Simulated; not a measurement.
# C₂H₅AlBrN: one molecule under many settings

Aim: run C₂H₅AlBrN under a spread of inputs, and see what each costs and gives.

Program: an electronic-structure code, Gaussian basis. Level of theory: the settings change from run to run. These are calculated values, not measurements.

## (1) The relaxed structure

The structure was relaxed beforehand with PBE0-D4 in a triple-zeta def2 set.

SMILES `C[CH]1[NH][Al]1[Br]`, 10 atoms, charge 0, spin multiplicity 1.

Atoms are counted from 1 here; the program's logs count them from 0.

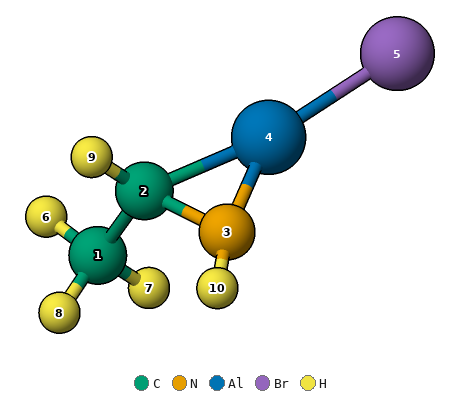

The geometry (carbon teal, nitrogen amber, aluminium blue, bromine purple, hydrogen yellow); atoms are numbered from 1 in the order of the file.

## (2) B3LYP5/aug-cc-pVTZ

Set apart from the defaults: charge -1, multiplicity 2, coordinates scaled by 1.12, finite nuclei.

in.yaml

```yaml
crystal:
  periodic: [false, false, false]
  atoms:
    - {symbol: C, position_ang: [-0.996489, -1.102184, 0.449047]}
    - {symbol: C, position_ang: [0.067642, 0.199377, 0.580757]}
    - {symbol: N, position_ang: [1.462408, 0.133308, -0.388944]}
    - {symbol: Al, position_ang: [0.469639, 1.689902, -0.912716]}
    - {symbol: Br, position_ang: [0.390926, 3.616359, -2.505184]}
    - {symbol: H, position_ang: [-2.034874, -0.879005, 1.059777]}
    - {symbol: H, position_ang: [-1.284745, -1.345675, -0.715453]}
    - {symbol: H, position_ang: [-0.504614, -2.122963, 0.928673]}
    - {symbol: H, position_ang: [0.311070, 0.450366, 1.755959]}
    - {symbol: H, position_ang: [2.212222, -0.696830, -0.248556]}
basis:
  gaussian: {orbitals: aug-cc-pVTZ, nuclear_model: gaussian}
total_charge: -1
magnetization: {spin_polarized: true, initial_magnetization: 1}
hamiltonian: {xc: {name: B3LYP5}}
```

Run with:

```sh
> dft run in.yaml --threads 4 --pin off --events-out ev --progress --plain --max-ram 10444MiB
```

The program printed:

```text
Functional definition: B3LYP5
  name "B3LYP5"
  cite "Stephens, Devlin, Chabalowski & Frisch, J. Phys. Chem. 98, 11623 (1994) doi:10.1021/j100096a001"
  cite "Becke, Phys. Rev. A 38, 3098 (1988) doi:10.1103/PhysRevA.38.3098"
  cite "Lee, Yang & Parr, Phys. Rev. B 37, 785 (1988) doi:10.1103/PhysRevB.37.785"
  cite "Vosko, Wilk & Nusair, Can. J. Phys. 58, 1200 (1980) doi:10.1139/p80-159"
  parameter a0 = 0.2
  parameter ax = 0.72
  parameter ac = 0.81
  exchange = (1 - a0 - ax)*slater_x + ax*b88_x + a0*exact_x
  correlation = (1 - ac)*vwn5_c + ac*lyp_c
1743 factors; their error is unknown
mean field evaluation 1: about -80276.4666 eV, gradient 4.0e1 eV
mean field evaluation 2: about -80181.6547 eV, gradient 1.1e2 eV
mean field evaluation 4: about -80283.6501 eV, gradient 1.2e1 eV
mean field evaluation 8: about -80284.3126 eV, gradient 1.9e-1 eV
mean field evaluation 16: about -80284.4610 eV, gradient 1.8e-3 eV
mean field evaluation 32: about -80284.1946 eV, gradient 4.9e0 eV
mean field -80284.46095485 eV, -2950.3995213285 hartree, gradient 4.6e-5 eV, S^2 0.756056; 3 other end points of the search recorded, 0 dependent functions left out
reference -80284.46126819 eV, -2950.3995328437 hartree; 37, 36 occupied and 325, 326 virtual orbitals, 1743 factors
Total energy: -80284.46126819 eV, -2950.3995328437 hartree
```

Wall time 34 s (4 threads of Arm Neoverse V1, shared host); peak memory 1.9 GiB.

⟨S²⟩ 0.756.

## (3) B3LYP/aug-cc-pVTZ

This run has D3(BJ) dispersion.

in.yaml

```yaml
crystal:
  periodic: [false, false, false]
  atoms:
    - {symbol: C, position_ang: [-0.889722, -0.984093, 0.400935]}
    - {symbol: C, position_ang: [0.060395, 0.178015, 0.518533]}
    - {symbol: N, position_ang: [1.305721, 0.119025, -0.347271]}
    - {symbol: Al, position_ang: [0.419321, 1.508841, -0.814925]}
    - {symbol: Br, position_ang: [0.349041, 3.228892, -2.236772]}
    - {symbol: H, position_ang: [-1.816851, -0.784826, 0.946230]}
    - {symbol: H, position_ang: [-1.147094, -1.201495, -0.638798]}
    - {symbol: H, position_ang: [-0.450548, -1.895503, 0.829172]}
    - {symbol: H, position_ang: [0.277741, 0.402112, 1.567820]}
    - {symbol: H, position_ang: [1.975198, -0.622170, -0.221925]}
basis:
  gaussian: {orbitals: aug-cc-pVTZ}
hamiltonian: {xc: {name: B3LYP}, dispersion: d3bj}
output: {forces: true}
```

The command is unchanged.

The program printed:

```text
Functional definition: B3LYP
  name "B3LYP"
  cite "Stephens, Devlin, Chabalowski & Frisch, J. Phys. Chem. 98, 11623 (1994) doi:10.1021/j100096a001"
  cite "Becke, Phys. Rev. A 38, 3098 (1988) doi:10.1103/PhysRevA.38.3098"
  cite "Lee, Yang & Parr, Phys. Rev. B 37, 785 (1988) doi:10.1103/PhysRevB.37.785"
  cite "Vosko, Wilk & Nusair, Can. J. Phys. 58, 1200 (1980) doi:10.1139/p80-159"
  parameter a0 = 0.2
  parameter ax = 0.72
  parameter ac = 0.81
  exchange = (1 - a0 - ax)*slater_x + ax*b88_x + a0*exact_x
  correlation = (1 - ac)*vwn_rpa_c + ac*lyp_c
1743 factors; their error is unknown
mean field evaluation 1: about -80275.2848 eV, gradient 8.9e1 eV
mean field evaluation 2: about -80153.5426 eV, gradient 2.0e2 eV
mean field evaluation 4: about -80292.7290 eV, gradient 2.3e1 eV
mean field evaluation 8: about -80293.7677 eV, gradient 2.2e-1 eV
mean field evaluation 16: about -80293.9193 eV, gradient 6.3e-3 eV
mean field -80293.91932147 eV, -2950.7471098906 hartree, gradient 2.9e-5 eV, S^2 0.000000; 0 other end points of the search recorded, 0 dependent functions left out
the calculation of the forces begins
reference -80293.91965416 eV, -2950.7471221169 hartree; 36, 36 occupied and 326, 326 virtual orbitals, 1743 factors
Total energy: -80294.30511855 eV, -2950.7612876718 hartree
Atom 0 at    -0.889722    -0.984093     0.400935 Å, force    -0.143877    -0.157139    -0.002362 eV/Å
Atom 1 at     0.060395     0.178015     0.518533 Å, force    -0.139026     0.051684     0.325765 eV/Å
Atom 2 at     1.305721     0.119025    -0.347271 Å, force     0.353578    -0.223677    -0.070424 eV/Å
Atom 3 at     0.419321     1.508841    -0.814925 Å, force    -0.118463     0.190682    -0.045575 eV/Å
Atom 4 at     0.349041     3.228892    -2.236772 Å, force    -0.002232     0.147826    -0.128142 eV/Å
Atom 5 at    -1.816851    -0.784826     0.946230 Å, force     0.045024    -0.012820    -0.028801 eV/Å
Atom 6 at    -1.147094    -1.201495    -0.638798 Å, force     0.012313     0.008685     0.059823 eV/Å
Atom 7 at    -0.450548    -1.895503     0.829172 Å, force    -0.019897     0.039418    -0.023951 eV/Å
Atom 8 at     0.277741     0.402112     1.567820 Å, force    -0.019610    -0.025249    -0.082100 eV/Å
Atom 9 at     1.975198    -0.622170    -0.221925 Å, force     0.032190    -0.019409    -0.004231 eV/Å
Dipole moment:    -0.028390    -0.038565     0.080512 e Å
```

Run time: 15 s. Hardware: 4 threads of Arm Neoverse V1, shared host; peak memory 1.7 GiB.

Largest force 0.424 eV/Å, dipole 0.45 D.

## (4) SPW92/STO-3G

Set apart from the defaults: charge +1, multiplicity 2.

in.yaml: that of step 3 with these lines changed.

```diff
@@ -14,4 +14,6 @@
 basis:
-  gaussian: {orbitals: aug-cc-pVTZ}
-hamiltonian: {xc: {name: B3LYP}, dispersion: d3bj}
+  gaussian: {orbitals: STO-3G}
+total_charge: 1
+magnetization: {spin_polarized: true, initial_magnetization: 1}
+hamiltonian: {xc: {name: SPW92}}
 output: {forces: true}
```

Same command.

The program printed:

```text
Functional definition: SPW92
  name "SPW92"
  cite "Dirac, Proc. Camb. Phil. Soc. 26, 376 (1930) doi:10.1017/S0305004100016108"
  cite "Slater, Phys. Rev. 81, 385 (1951) doi:10.1103/PhysRev.81.385"
  cite "Perdew & Wang, Phys. Rev. B 45, 13244 (1992) doi:10.1103/PhysRevB.45.13244"
  exchange = slater_x
  correlation = pw_c
551 factors; integrals over basis functions are off by at most 6.8e-5 eV
mean field evaluation 1: about -79216.9457 eV, gradient 3.4e1 eV
mean field evaluation 2: about -79112.5729 eV, gradient 1.2e2 eV
mean field evaluation 4: about -79227.8272 eV, gradient 8.4e0 eV
mean field evaluation 8: about -79228.1517 eV, gradient 4.5e0 eV
mean field evaluation 16: about -79228.2776 eV, gradient 1.7e-2 eV
mean field evaluation 32: about -79227.9913 eV, gradient 2.0e0 eV
mean field -79228.27762904 eV, -2911.5855000118 hartree, gradient 4.3e-6 eV, S^2 0.752811; 5 other end points of the search recorded, 0 dependent functions left out
the calculation of the forces begins
reference -79228.27765283 eV, -2911.5855008859 hartree; 36, 35 occupied and 11, 12 virtual orbitals, 551 factors
Total energy: -79228.27765283 eV, -2911.5855008859 hartree
Atom 0 at    -0.889722    -0.984093     0.400935 Å, force     0.176866    -0.796938     0.051589 eV/Å
Atom 1 at     0.060395     0.178015     0.518533 Å, force    -0.114506     0.759044    -1.848595 eV/Å
Atom 2 at     1.305721     0.119025    -0.347271 Å, force    -0.558353     0.873747     1.229893 eV/Å
Atom 3 at     0.419321     1.508841    -0.814925 Å, force    -1.390945     2.487882    -0.930000 eV/Å
Atom 4 at     0.349041     3.228892    -2.236772 Å, force     0.148599    -1.160178     0.957206 eV/Å
Atom 5 at    -1.816851    -0.784826     0.946230 Å, force    -0.270188     0.252849     0.312737 eV/Å
Atom 6 at    -1.147094    -1.201495    -0.638798 Å, force    -0.056839    -0.048460    -0.418583 eV/Å
Atom 7 at    -0.450548    -1.895503     0.829172 Å, force     0.061456    -0.359461     0.188233 eV/Å
Atom 8 at     0.277741     0.402112     1.567820 Å, force     0.223337     0.623884     0.783622 eV/Å
Atom 9 at     1.975198    -0.622170    -0.221925 Å, force     1.780572    -2.632368    -0.326102 eV/Å
Dipole moment:     0.237894    -0.888898     0.688923 e Å
```

Wall time 1.1 s (4 threads of Arm Neoverse V1, shared host).

Largest force 3.195 eV/Å, ⟨S²⟩ 0.753.

## (5) RPBE/cc-pVTZ

Options: multiplicity 3, D3(BJ) dispersion, the search for lower states set to light.

in.yaml: that of step 4 with these lines changed.

```diff
@@ -14,6 +14,6 @@
 basis:
-  gaussian: {orbitals: STO-3G}
-total_charge: 1
-magnetization: {spin_polarized: true, initial_magnetization: 1}
-hamiltonian: {xc: {name: SPW92}}
+  gaussian: {orbitals: cc-pVTZ}
+magnetization: {spin_polarized: true, initial_magnetization: 2}
+hamiltonian: {xc: {name: RPBE}, dispersion: d3bj}
+scf: {lower_state_search: light}
 output: {forces: true}
```

The command is unchanged.

The program printed:

```text
Functional definition: RPBE
  name "RPBE"
  cite "Hammer, Hansen & Nørskov, Phys. Rev. B 59, 7413 (1999) doi:10.1103/PhysRevB.59.7413"
  cite "Perdew, Burke & Ernzerhof, Phys. Rev. Lett. 77, 3865 (1996) doi:10.1103/PhysRevLett.77.3865"
  parameter kappa = 0.804
  parameter beta = 0.06672455060314922
  exchange = rpbe_x(kappa = kappa, mu = beta*pi^2/3)
  correlation = pbe_c(beta = beta)
1450 factors; their error is unknown
mean field evaluation 1: about -80257.3181 eV, gradient 6.9e1 eV
mean field evaluation 2: about -79882.5043 eV, gradient 2.1e2 eV
mean field evaluation 4: about -80278.1064 eV, gradient 3.2e1 eV
mean field evaluation 8: about -80284.2982 eV, gradient 1.3e0 eV
mean field evaluation 16: about -80284.2828 eV, gradient 2.7e-2 eV
mean field evaluation 32: about -80284.2828 eV, gradient 5.9e-6 eV
mean field evaluation 64: about -80283.5281 eV, gradient 7.4e0 eV
mean field -80284.28278179 eV, -2950.3929735895 hartree, gradient 5.9e-6 eV, S^2 2.006225; 6 other end points of the search recorded, 0 dependent functions left out
the calculation of the forces begins
reference -80284.28282731 eV, -2950.3929752623 hartree; 37, 35 occupied and 200, 202 virtual orbitals, 1450 factors
Total energy: -80285.62310896 eV, -2950.4422297043 hartree
Atom 0 at    -0.889722    -0.984093     0.400935 Å, force    -0.108500     0.586238    -0.137703 eV/Å
Atom 1 at     0.060395     0.178015     0.518533 Å, force     1.892523    -5.816746     1.897626 eV/Å
Atom 2 at     1.305721     0.119025    -0.347271 Å, force    -1.161683     0.013623     1.793144 eV/Å
Atom 3 at     0.419321     1.508841    -0.814925 Å, force    -0.369901     3.413835    -2.081921 eV/Å
Atom 4 at     0.349041     3.228892    -2.236772 Å, force     0.235056     1.297450    -1.326648 eV/Å
Atom 5 at    -1.816851    -0.784826     0.946230 Å, force    -0.214044     0.050422     0.202601 eV/Å
Atom 6 at    -1.147094    -1.201495    -0.638798 Å, force     0.060164    -0.020917    -0.235157 eV/Å
Atom 7 at    -0.450548    -1.895503     0.829172 Å, force     0.168006    -0.178026     0.073464 eV/Å
Atom 8 at     0.277741     0.402112     1.567820 Å, force    -0.301619     1.206049     0.093078 eV/Å
Atom 9 at     1.975198    -0.622170    -0.221925 Å, force    -0.200004    -0.551929    -0.278484 eV/Å
Dipole moment:     0.050611    -0.853931     0.560913 e Å
```

Wall time 17 s (4 threads of Arm Neoverse V1, shared host); peak memory 0.82 GiB.

Largest force 6.404 eV/Å, dipole 4.91 D, ⟨S²⟩ 2.006.

## (6) MP2/x2c-TZVPPall

in.yaml: that of step 5 with these lines changed.

```diff
@@ -14,6 +14,5 @@
 basis:
-  gaussian: {orbitals: cc-pVTZ}
-magnetization: {spin_polarized: true, initial_magnetization: 2}
-hamiltonian: {xc: {name: RPBE}, dispersion: d3bj}
-scf: {lower_state_search: light}
+  gaussian: {orbitals: x2c-TZVPPall}
+hamiltonian: {xc: {name: HF}}
+correlation: {method: mp2}
 output: {forces: true}
```

Launched as before.

The program printed:

```text
Functional definition: HF
  name "HF"
  cite "Fock, Z. Phys. 61, 126 (1930) doi:10.1007/BF01340294"
  parent pbe
  exchange = exact_x
  correlation = 0
1529 factors; integrals over basis functions are off by at most 9.1e-4 eV
mean field evaluation 1: about -81085.9889 eV, gradient 4.5e1 eV
mean field evaluation 2: about -81086.1691 eV, gradient 4.5e1 eV
mean field evaluation 4: about -81091.0152 eV, gradient 4.5e0 eV
mean field evaluation 8: about -81091.1069 eV, gradient 3.3e-1 eV
mean field evaluation 16: about -81091.1075 eV, gradient 1.9e-6 eV
mean field -81091.10747786 eV, -2980.0432342846 hartree, gradient 1.9e-6 eV, S^2 0.000000; 0 other end points of the search recorded, 0 dependent functions left out
17 core orbitals not correlated: weight in the atoms' cores, before any rotation towards them, 1.000 or more for the frozen orbitals, at most 0.000 for the correlated occupied ones
reference -81091.10747786 eV, -2980.0432342846 hartree; 19, 19 occupied and 217, 217 virtual orbitals, 1529 factors
second order -24.57637730 eV of doubles, -0.00000000 eV of singles
the calculation of the forces begins
Total energy: -81115.68385516 eV, -2980.9463994919 hartree
Relativity: scalar
Atom 0 at    -0.889722    -0.984093     0.400935 Å, force    -0.148965    -0.289578    -0.012863 eV/Å
Atom 1 at     0.060395     0.178015     0.518533 Å, force    -0.194478     0.121758     0.400394 eV/Å
Atom 2 at     1.305721     0.119025    -0.347271 Å, force     0.327452    -0.198141    -0.113461 eV/Å
Atom 3 at     0.419321     1.508841    -0.814925 Å, force    -0.066608     0.352854    -0.256502 eV/Å
Atom 4 at     0.349041     3.228892    -2.236772 Å, force    -0.010971    -0.072712     0.074923 eV/Å
Atom 5 at    -1.816851    -0.784826     0.946230 Å, force     0.101945    -0.001471    -0.057142 eV/Å
Atom 6 at    -1.147094    -1.201495    -0.638798 Å, force     0.039783     0.043755     0.109032 eV/Å
Atom 7 at    -0.450548    -1.895503     0.829172 Å, force    -0.039988     0.118881    -0.059128 eV/Å
Atom 8 at     0.277741     0.402112     1.567820 Å, force    -0.005405    -0.049252    -0.112816 eV/Å
Atom 9 at     1.975198    -0.622170    -0.221925 Å, force    -0.002764    -0.026092     0.027562 eV/Å
Dipole moment:    -0.013245    -0.035395     0.070897 e Å
```

Wall time 13 s (4 threads of Arm Neoverse V1, shared host); peak memory 0.77 GiB.

Largest force 0.461 eV/Å, dipole 0.39 D.

## (7) PBEsol/STO-3G

Set apart from the defaults: charge +1, multiplicity 2, restricted open-shell orbitals, D3(BJ) with three-body dispersion.

in.yaml: that of step 6 with these lines changed.

```diff
@@ -14,5 +14,6 @@
 basis:
-  gaussian: {orbitals: x2c-TZVPPall}
-hamiltonian: {xc: {name: HF}}
-correlation: {method: mp2}
+  gaussian: {orbitals: STO-3G}
+total_charge: 1
+magnetization: {spin_polarized: false, initial_magnetization: 1}
+hamiltonian: {xc: {name: PBEsol}, dispersion: d3bjatm}
 output: {forces: true}
```

Launched as before.

The program printed:

```text
Functional definition: PBEsol
  name "PBEsol"
  cite "Perdew et al., Phys. Rev. Lett. 100, 136406 (2008) doi:10.1103/PhysRevLett.100.136406"
  cite "Perdew, Burke & Ernzerhof, Phys. Rev. Lett. 77, 3865 (1996) doi:10.1103/PhysRevLett.77.3865"
  parent pbesol
  exchange = pbesol_x
  correlation = pbesol_c
551 factors; integrals over basis functions are off by at most 6.8e-5 eV
mean field evaluation 1: about -79286.9127 eV, gradient 4.5e1 eV
mean field evaluation 2: about -79286.8306 eV, gradient 4.5e1 eV
mean field evaluation 4: about -79294.4671 eV, gradient 2.8e1 eV
mean field evaluation 8: about -79293.0725 eV, gradient 2.6e1 eV
mean field evaluation 16: about -79297.8568 eV, gradient 7.0e-2 eV
mean field evaluation 32: about -79297.8359 eV, gradient 6.3e-1 eV
mean field evaluation 64: about -79290.3455 eV, gradient 4.1e1 eV
mean field -79297.85690099 eV, -2914.1424910936 hartree, gradient 1.8e-5 eV, S^2 0.750000; 7 other end points of the search recorded, 0 dependent functions left out
the calculation of the forces begins
reference -79297.85692621 eV, -2914.1424920203 hartree; 36, 35 occupied and 11, 12 virtual orbitals, 551 factors
Total energy: -79297.94985134 eV, -2914.1459069560 hartree
Atom 0 at    -0.889722    -0.984093     0.400935 Å, force     0.038330    -1.007019     0.024189 eV/Å
Atom 1 at     0.060395     0.178015     0.518533 Å, force    -0.205875     1.165958    -1.694760 eV/Å
Atom 2 at     1.305721     0.119025    -0.347271 Å, force    -0.142595     0.519191     1.113021 eV/Å
Atom 3 at     0.419321     1.508841    -0.814925 Å, force    -1.694270     2.771001    -0.961121 eV/Å
Atom 4 at     0.349041     3.228892    -2.236772 Å, force     0.155792    -1.047114     0.848743 eV/Å
Atom 5 at    -1.816851    -0.784826     0.946230 Å, force    -0.360131     0.280258     0.348922 eV/Å
Atom 6 at    -1.147094    -1.201495    -0.638798 Å, force    -0.103803    -0.073739    -0.512865 eV/Å
Atom 7 at    -0.450548    -1.895503     0.829172 Å, force     0.099078    -0.438111     0.222486 eV/Å
Atom 8 at     0.277741     0.402112     1.567820 Å, force     0.291936     0.547769     0.857203 eV/Å
Atom 9 at     1.975198    -0.622170    -0.221925 Å, force     1.921537    -2.718194    -0.245817 eV/Å
Dipole moment:     0.259366    -0.883937     0.680590 e Å
```

It took 3.1 s on 4 threads of Arm Neoverse V1, shared host.

Largest force 3.387 eV/Å.

## (8) PBE/6-31G*

Set apart from the defaults: charge +1, multiplicity 2, restricted open-shell orbitals.

in.yaml: that of step 7 with these lines changed.

```diff
@@ -14,6 +14,5 @@
 basis:
-  gaussian: {orbitals: STO-3G}
+  gaussian: {orbitals: "6-31G*"}
 total_charge: 1
 magnetization: {spin_polarized: false, initial_magnetization: 1}
-hamiltonian: {xc: {name: PBEsol}, dispersion: d3bjatm}
-output: {forces: true}
+hamiltonian: {xc: {name: PBE}}
```

Same command.

The program printed:

```text
Functional definition: PBE
  name "PBE"
  cite "Perdew, Burke & Ernzerhof, Phys. Rev. Lett. 77, 3865 (1996) doi:10.1103/PhysRevLett.77.3865"
  parent pbe
  parameter kappa = 0.804
  parameter beta = 0.06672455060314922
  exchange = pbe_x(kappa = kappa, mu = beta*pi^2/3)
  correlation = pbe_c(beta = beta)
1288 factors; their error is unknown
mean field evaluation 1: about -80222.9969 eV, gradient 1.0e2 eV
mean field evaluation 2: about -79905.0603 eV, gradient 2.7e2 eV
mean field evaluation 4: about -80238.5496 eV, gradient 6.2e1 eV
mean field evaluation 8: about -80252.9720 eV, gradient 1.2e1 eV
mean field evaluation 16: about -80222.9951 eV, gradient 1.0e2 eV
mean field evaluation 32: about -80253.1147 eV, gradient 7.2e0 eV
mean field evaluation 64: about -80222.1309 eV, gradient 5.1e1 eV
mean field -80253.51320207 eV, -2949.2622123911 hartree, gradient 2.5e-5 eV, S^2 0.750000; 5 other end points of the search recorded, 0 dependent functions left out
reference -80253.51323913 eV, -2949.2622137528 hartree; 36, 35 occupied and 73, 74 virtual orbitals, 1288 factors
Total energy: -80253.51323913 eV, -2949.2622137528 hartree
```

Run time: 8.5 s. Hardware: 4 threads of Arm Neoverse V1, shared host.

[end of part 1 of 2]
